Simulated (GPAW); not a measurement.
# Angle-resolved view of bilayer T-SnS2, part 4 of 5

How far below the vacuum do the levels of bilayer T-SnS2 lie, and where along the normal do they sit? Spin–orbit coupling is left out of the bands unless a step names it.

GPAW 26.7.0; DFT, PBEsol, PAW datasets of GPAW, plane waves, scalar-relativistic.

So far, gap on the k-mesh (eV): step 2 (the crystal that the slab is cut from) 1.34.

## Step 5: Before relaxation

The unrelaxed cell shows how much of the result comes from relaxation.

run.py reads:

```python
import json
import numpy as np
from ase import Atoms
from ase.parallel import paropen
from gpaw import GPAW, PW, FermiDirac, Mixer, MixerDif, setup_paths

setup_paths.insert(0, '.')
atoms = Atoms(['S', 'Sn', 'S', 'S', 'Sn', 'S'],
              cell=[[3.675847, 0.0, 0.0], [-1.837923, 3.183377, 0.0], [0.0, 0.0, 24.091539]],
              scaled_positions=[[0.333333, 0.666667, 0.688687], [0.666667, 0.333333, 0.62805], [0.0, 0.0, 0.567397], [0.666667, 0.333333, 0.432603], [0.333333, 0.666667, 0.371965], [0.0, 0.0, 0.311313]],
              pbc=(True, True, True))
params = dict(mode=PW(420),
              xc='PBEsol',
              kpts={'size': (12, 12, 1), 'gamma': True},
              occupations=FermiDirac(0.02),
              nbands=-9,
              maxiter=200,
              txt='gs.txt',
              mixer=Mixer(0.05, 8, 80))
atoms.calc = calc = GPAW(**params)
atoms.get_potential_energy()
ef = calc.get_fermi_level()
nk, ns = len(calc.get_ibz_k_points()), calc.get_number_of_spins()
out = dict(free=atoms.get_potential_energy(force_consistent=True), ef=ef, nel=calc.get_number_of_electrons(), cell=atoms.cell[:], frac=atoms.get_scaled_positions(wrap=False),
           eig=[[calc.get_eigenvalues(k, s) for k in range(nk)] for s in range(ns)], forces=atoms.get_forces(apply_constraint=False))
out['v'] = calc.get_electrostatic_potential().mean(axis=(0, 1))
out['site_potential'] = calc.get_atomic_electrostatic_potentials()
dos = calc.dos(shift_fermi_level=False)
e = ef + np.arange(-30, 12, 0.05)
out['e'], out['dos'] = e - ef, dos.raw_dos(e, width=0.12)
kpts = [[0.333333, 0.333333, 0.0], [0.316667, 0.316667, 0.0], [0.3, 0.3, 0.0], [0.283333, 0.283333, 0.0], ..., [0.35, 0.3, 0.0]]  # list cut here
bands = calc.fixed_density(kpts=kpts, symmetry='off', txt='bands.txt', convergence={'bands': -2})
out['band_e'] = [[bands.get_eigenvalues(k, s) for k in range(len(kpts))] for s in range(ns)]
bands.write('bands.gpw', mode='all')
with paropen('out.json', 'w') as f:
    json.dump(out, f, default=lambda a: a.tolist())
```

On the command line:

```sh
gpaw-setup -f PBEsol S > setup.log
gpaw-setup -f PBEsol Sn > setup.log
OMP_NUM_THREADS=1 mpirun -n 4 gpaw python run.py > run.log
```

Numbers of over 12 decimals in the logs are rounded to 6 here.

Output:

```text
__  _  _
 | _ |_)|_||  |
 |__||  | ||/\| - 26.7.0

units:  Angstrom and eV
cores:  4
OpenMP: True

Versions:

Paths:

Git-hashes:

OMP_NUM_THREADS: 1

Environment variables:
  GPAW_CPUPY:          False
  GPAW_DEBUG:          False
  GPAW_MPI_BACKEND:    cgpaw
  GPAW_MPI_OPTIONS:    None
  GPAW_NO_C_EXTENSION: False
  GPAW_NO_GPU_MPI:     False
  GPAW_TRACE:          False
  GPAW_USE_GPUS:       False

Input parameters:
  mode=PW(ecut=420.0),
  kpts=MonkhorstPack(size=(12, 12, 1), gamma=True),
  maxiter=200,
  mixer=Pulay(name='pulay', nmaxold=8, beta=0.05, weight=80, sigma=0.015, g_ss=None),
  nbands=-9,
  occupations=Occupations(name='fermi-dirac', width=0.02, fixmagmom=False),
  xc=XC(name='PBEsol')

Diagonalizing LCAO Hamiltonian
Converting LCAO to pw mode

        S

            Sn

       S

            S
        Sn

       S

Atoms  # Å, Bohr magnetons
|   | symbol |         x |        y |         z |    initial magnetic moments |
|---|--------|-----------|----------|-----------|-----------------------------|
| 0 |      S | -0.000002 | 2.122252 | 16.591530 | ( 0.0000,  0.0000,  0.0000) |
| 1 |     Sn |  1.837926 | 1.061125 | 15.130691 | ( 0.0000,  0.0000,  0.0000) |
| 2 |      S |  0.000000 | 0.000000 | 13.669467 | ( 0.0000,  0.0000,  0.0000) |
| 3 |      S |  1.837926 | 1.061125 | 10.422072 | ( 0.0000,  0.0000,  0.0000) |
| 4 |     Sn | -0.000002 | 2.122252 |  8.961209 | ( 0.0000,  0.0000,  0.0000) |
| 5 |      S |  0.000000 | 0.000000 |  7.500009 | ( 0.0000,  0.0000,  0.0000) |

Unit cell  # Å
| periodic |         x |        y |         z |   lengths |     angles |
|----------|-----------|----------|-----------|-----------|------------|
|      yes |  3.675847 | 0.000000 |  0.000000 |  3.675847 |  90.000000 |
|      yes | -1.837923 | 3.183377 |  0.000000 |  3.675847 |  90.000000 |
|      yes |  0.000000 | 0.000000 | 24.091539 | 24.091539 | 119.999992 |

Number of symmetries: 1
Symmetry operations  # r_c * U_cc + t_c -> r_c
|   | kind |            matrix            |
|---|------|------------------------------|
| 0 |  E   |  1, 0, 0,  0, 1, 0,  0, 0, 1 |

BZ-sampling:
  Number of BZ points: 144
  Number of IBZ points: 74

  Monkhorst-Pack size: [12, 12, 1]
  Monkhorst-Pack shift: [0.041667, 0.041667, 0.0]

K-points  # in reciprocal-cell coordinates
|     |                                coordinates |     weight |
|-----|--------------------------------------------|------------|
|   0 | ( -0.00000000,  -0.00000000,   0.00000000) | 0.00694444 |
|   1 | ( -0.00000000,   0.08333333,   0.00000000) | 0.01388889 |
|   2 | ( -0.00000000,   0.16666667,   0.00000000) | 0.01388889 |
|   3 | ( -0.00000000,   0.25000000,   0.00000000) | 0.01388889 |
|   4 | ( -0.00000000,   0.33333333,   0.00000000) | 0.01388889 |
|   5 | ( -0.00000000,   0.41666667,   0.00000000) | 0.01388889 |
|   6 | ( -0.00000000,   0.50000000,   0.00000000) | 0.00694444 |
|   7 | (  0.08333333,  -0.41666667,   0.00000000) | 0.01388889 |
|   8 | (  0.08333333,  -0.33333333,   0.00000000) | 0.01388889 |
|   9 | (  0.08333333,  -0.25000000,   0.00000000) | 0.01388889 |
| ... |                                            |            |
|  73 | (  0.50000000,   0.50000000,   0.00000000) | 0.00694444 |

Plane wave coefficients: 5580
Cutoff: 420.0 eV

Spin-components: 1 (collinear spins)
Bands:           35
Projectors:      32
Spin-degeneracy: 2
Datatype:        complex128

  Storage: CPU
  Wave functions: 228_624_480 bytes (57_156_120 per core)
  Projectors: 169_835_328 bytes (42_458_832 per core)

Parallelization:
  kpt:    4
  domain: 1
  band:   1

Density:
  Valence electrons: 52.0
  Components: 1
  Grid points: [ 18  18 120]
  Charge: 0.0  # |e|

Potential:
  Grid points: [ 18  18 120]

species:
  S:
    name:    Sulfur
    Z:       16.0
    valence: 6
    core:    10
    charge:  0.0  # [|e|]
    compensation charges:
      type: gauss
      rc: 0.24  # [Å]
      lmax: 2
    cutoffs:
      filter: 1.77  # [Å]
      core: 1.66  # [Å]
    projectors
    | kind |    occ | energy [eV] | rcut [Å] |
    |------|--------|-------------|----------|
    |   3s |  2.000 |     -17.192 |    0.974 |
    |   3p |  4.000 |      -6.978 |    0.979 |
    |    s |        |      10.020 |    0.974 |
    |    p |        |      20.234 |    0.979 |
    |    d |        |       0.000 |    0.900 |

    Using partial waves for S as LCAO basis

  Sn:
    name:    Tin
    Z:       50.0
    valence: 14
    core:    36
    charge:  0.0  # [|e|]
    compensation charges:
      type: gauss
      rc: 0.38  # [Å]
      lmax: 2
    cutoffs:
      filter: 2.23  # [Å]
      core: 2.35  # [Å]
    projectors
    | kind |    occ | energy [eV] | rcut [Å] |
    |------|--------|-------------|----------|
    |   5s |  2.000 |     -10.584 |    1.201 |
    |   5p |  2.000 |      -3.711 |    1.270 |
    |   4d | 10.000 |     -25.798 |    1.185 |
    |    s |        |      16.628 |    1.201 |
    |    p |        |      23.501 |    1.270 |
    |    d |        |       1.413 |    1.185 |

    Using partial waves for Sn as LCAO basis

Reference energy: -379232.604010  # eV

eigensolver:
  PPCG
  Converge bands: occupied
  niter=2

density mixing:
  Pulay-Mixer
  Linear mixing parameters: 0.05
  Old densities: 8
  Fourier metric: weight=80, sigma=0.015

occupation numbers:
  Fermi-Dirac:
    width: 0.0200  # eV

poisson solver:
  ecut: 3360.0  # eV

xc functional:
  name: PBEsol with 2 nearest neighbor stencil

Initialization done in: 4.155 s

convergence criteria:
- Maximum [total energy] change in last 3 cyles: 0.0005 eV / valence electron
- Maximum integral of absolute [dens]ity change: 0.0001 electrons / valence electron
- Maximum integral of absolute [eigenst]ate change: 4e-08 eV^2 / valence electron
maximum number of iterations: 200

SCF iterations
|iter     |     time |      energy | eigst |  dens |
|---------|----------|-------------|-------|-------|
|iter:   1|       0s |  -29.534404 | +0.19 |       |
|iter:   2|       4s |  -29.407457 | -1.46 | -1.15 |
|iter:   3|       8s |  -28.885469 | -1.99 | -1.21 |
|iter:   4|      12s |  -28.768527 | -1.87 | -1.38 |
|iter:   5|      16s |  -28.710358 | -2.44 | -1.62 |
|iter:   6|      20s |  -28.737294 | -2.53 | -1.86 |
|iter:   7|      24s |  -28.701492 | -2.82 | -2.01 |
|iter:   8|      27s |  -28.701519 | -4.29 | -2.92 |
|iter:   9|      32s |  -28.701384c| -4.82 | -2.95 |
|iter:  10|      36s |  -28.701425c| -5.24 | -3.11 |
|iter:  11|      40s |  -28.701386c| -5.46 | -3.43 |
|iter:  12|      44s |  -28.701389c| -6.57 | -3.79 |
|iter:  13|      48s |  -28.701391c| -7.21 | -4.06c|
|iter:  14|      52s |  -28.701392c| -7.60c| -4.25c|

Converged in 14 steps
SCF loop duration: 55.283 s (3.949 s/step)
Energy contributions relative to reference atoms: (reference = -379232.604010)

Energy contributions:
  Kinetic:          37.249046
  Coulomb:         -34.832837
  Zero:              0.126635
  External:          0.000000
  Xc:              -31.244237
  Entropy:          -0.000000
  Spinorbit:         0.000000
  ----------------------------
  Free energy:     -28.701392
  Extrapolated:    -28.701392

dipole moment: (-11.800585, -20.441168, 0.000634)  # |e|*Ang

Fermi level: -0.455
Eigenvalues  # (at kpt = [-0.000, -0.000, 0.000])
| band index |      eig [eV] | occ [0-2] |
|------------|---------------|-----------|
|          0 |       -22.077 |     2.000 |
|        ... |               |           |
|         18 |        -1.950 |     2.000 |
|         19 |        -1.918 |     2.000 |
|         20 |        -1.918 |     2.000 |
|         21 |        -1.818 |     2.000 |
|         22 |        -1.552 |     2.000 |
|         23 |        -1.552 |     2.000 |
|         24 |        -1.516 |     2.000 |
|         25 |        -1.516 |     2.000 |
|         26 |         0.780 |     0.000 |
|         27 |         1.280 |     0.000 |
|         28 |         2.235 |     0.000 |
|         29 |         2.277 |     0.000 |
|         30 |         3.906 |     0.000 |
|         31 |         3.906 |     0.000 |
|         32 |         3.944 |     0.000 |
|         33 |         3.944 |     0.000 |
|         34 |         5.007 |     0.000 |

Gap: 1.476 eV
Transition (v -> c):
  (s=0, k=24, n=25, [0.17, -0.00, 0.00]) -> (s=0, k=73, n=26, [0.50, 0.50, 0.00])
Direct/indirect transitions are different
Direct gap: 1.696 eV
Transition at: (s=0, k=6, n=25, [-0.00, 0.50, 0.00])

Forces  # eV/Ang
|        x |        y |        z |
|----------|----------|----------|
|  0.00002 | -0.00002 |  0.00537 |  # S    0
| -0.00002 |  0.00001 |  0.00621 |  # Sn   1
| -0.00000 | -0.00001 | -0.02363 |  # S    2
| -0.00003 |  0.00000 |  0.03265 |  # S    3
|  0.00002 | -0.00001 | -0.00897 |  # Sn   4
|  0.00002 |  0.00001 | -0.01176 |  # S    5

Force computation time: 0.382  # s

timing:  # [seconds]
  Total:  197.302  # ━━━━━━━━━━━━━━━━━━━━━━━━━━━━━━━━━━━━━━━━━━━━━━━━━━━━━━━━
  Init:     3.640  # ━
  SCF:     55.283  # ━━━━━━━━━━━━━━━╸
  Forces:   0.382  #

Max RSS: 398.477  # MiB
```

Run time: 3.3 min. Hardware: 4 MPI ranks of Intel Xeon 6975P-C (Granite Rapids), shared host.

Numbers from this step:

- Fermi energy: -0.4547 eV
- gap on the k-mesh: 1.476 eV
- ionisation potential, upper face: 6.802 eV
- upper vacuum level less the lowest empty level (Kohn–Sham affinity): 5.326 eV
- ionisation potential, lower face: 6.802 eV

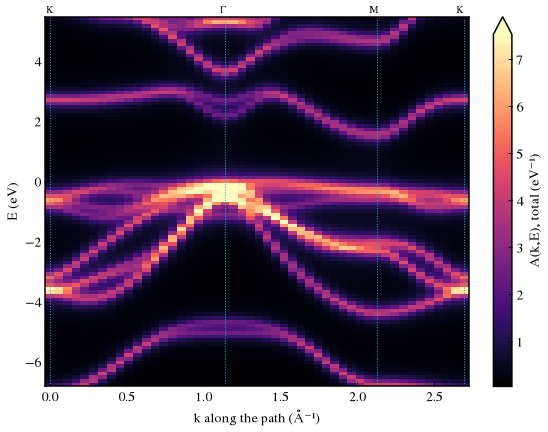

A(k,E), total over k along the path and E. Zero: valence-band maximum.

Peaks of A(k,E) at the labelled points: for each region the eleven nearest the zero at most, each over 6 % of that point's highest, and the highest may be left out; weight and spread sum the levels within three half widths or 0.3 eV, so near peaks share levels. Peaks of the spectral function, the first 40 of 57 rows:

```tsv
point	weight on	E (eV)	A (1/eV)	weight near the peak	rms spread of levels (eV)
K	total	-3.62	8.022	6	0.215
K	total	-3.18	5.203	5	0.209
K	total	-0.64	6.076	4	0.124
K	total	2.72	4.242	2	0.012
K	top	-3.62	2.545	1.86	0.208
K	top	-3.18	1.484	1.465	0.201
K	top	-0.62	1.886	1.176	0.115
K	top	2.72	1.398	0.653	0.002
K	middle	-3.62	2.545	2.011	0.221
K	middle	-3.18	1.909	1.68	0.212
K	middle	-0.64	2.267	1.493	0.124
K	middle	2.72	1.39	0.655	0.012
Γ	total	-5.04	2.469	2	0.18
Γ	total	-4.7	2.472	2	0.18
Γ	total	-1.14	2.918	1	0
Γ	total	-0.52	11.05	9	0.191
Γ	total	-0.16	9.969	9	0.191
Γ	total	2.18	2.431	1	0
Γ	total	2.68	2.463	1	0
Γ	total	3.66	4.302	2	0.021
Γ	total	5.32	6.325	3	0.018
Γ	top	-5.04	0.816	0.676	0.18
Γ	top	-4.7	0.851	0.676	0.18
Γ	top	-1.14	0.861	0.296	0
Γ	top	-0.52	3.233	2.606	0.189
Γ	top	-0.16	2.859	2.606	0.189
Γ	top	2.18	0.822	0.34	0
Γ	top	2.68	0.842	0.344	0
Γ	top	3.64	1.359	0.629	0.021
Γ	top	5.32	2.445	1.162	0.017
Γ	middle	-5.04	0.796	0.61	0.179
Γ	middle	-4.7	0.716	0.61	0.179
Γ	middle	-1.14	1.046	0.354	0
Γ	middle	-0.52	4.058	3.395	0.194
Γ	middle	-0.14	3.866	3.395	0.194
Γ	middle	2.18	0.629	0.256	0
Γ	middle	2.68	0.608	0.241	0
Γ	middle	3.64	1.274	0.595	0.021
Γ	middle	5.32	1.334	0.63	0.018
M	total	-4.38	4.123	2	0.032
```

The planar mean, electrostatic potential oscillates, so the rows of the table below give means over windows of 1 Å about each position, cut where the curve ends. Its maxima inside the range that stand out by 2 % of the span (Å: eV): 8.1: -4.27, 9.7: -4.34, 12.0: 6.40, 14.4: -4.34, 16.0: -4.28. Its minima: 7.5: -12.4, 8.9: -15.3, 10.4: -12.3, 13.7: -12.3, 15.2: -15.3, 16.6: -12.4.

From the valence-band maximum. Planar mean, electrostatic potential against z; means over each step:

```tsv
z (Å)	planar mean, electrostatic potential (eV)
0	6.80
1	6.80
2	6.80
3	6.80
4	6.80
5	6.78
6	6.27
7	-2.29
8	-7.23
9	-12.1
10	-7.57
11	-0.943
12	6.14
13	0.532
14	-7.97
15	-11.8
16	-6.98
17	-3.83
18	6.08
19	6.77
20	6.80
21	6.80
22	6.80
23	6.80
```

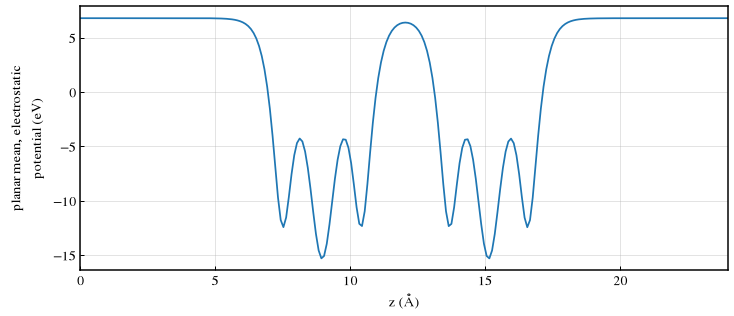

Planar mean, electrostatic potential against z.

The DOS has structure finer than the step of the table below, so its rows give means over 1 eV, whole bins alone (the curve runs from -22.1 to 4.99 eV). Peaks (eV: height): -20.6: 77.5, -11.0: 10.9, -0.3: 13.1.

The DOS by E, zero at the valence-band maximum; means over each step:

```tsv
E (eV)	DOS (states/eV/cell)
-21	18.0
-20	1.97
-19	0
-18	0
-17	0
-16	0
-15	0
-14	0.0357
-13	1.35
-12	2.39
-11	4.23
-10	0
-9	0
-8	0
-7	1.53
-6	1.43
-5	1.06
-4	2.70
-3	3.16
-2	4.44
-1	4.72
0	4.98
1	0.0424
2	1.74
3	2.22
4	0.287
```

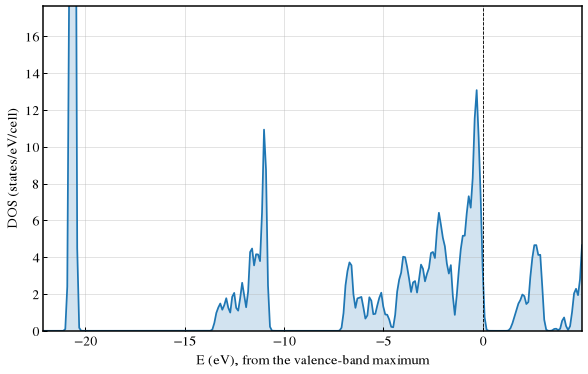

DOS, plotted against E. The peaks of deep states run off the scale.

The two runs compared:

```tsv
quantity	this run	base run	difference
ionisation potential, upper face (eV)	6.8018	6.6695	0.132
upper vacuum level less the lowest empty level (Kohn–Sham affinity) (eV)	5.3258	5.2483	0.0775
gap on the k-mesh (eV)	1.4760	1.4213	0.0547
```

One result that differs is the gap on the k-mesh, 1.48 eV against 1.42 eV.

[end of part 4 of 5]

[Logs are printed without paths, hosts, clocks, repeated set-up lines and the standing remarks that a program may print on its own settings, such as how far it seeks lower states.]

[Hosts, paths, dates, database ids (printed as entryN), source tags and the programs' standing remarks are cut or masked in the printed files.]

[Maps of the electrostatic potential energy from the unnamed code leave out the sawtooth potential of an applied field or a dipole correction, so their vacuum need not be flat; work functions include it.]
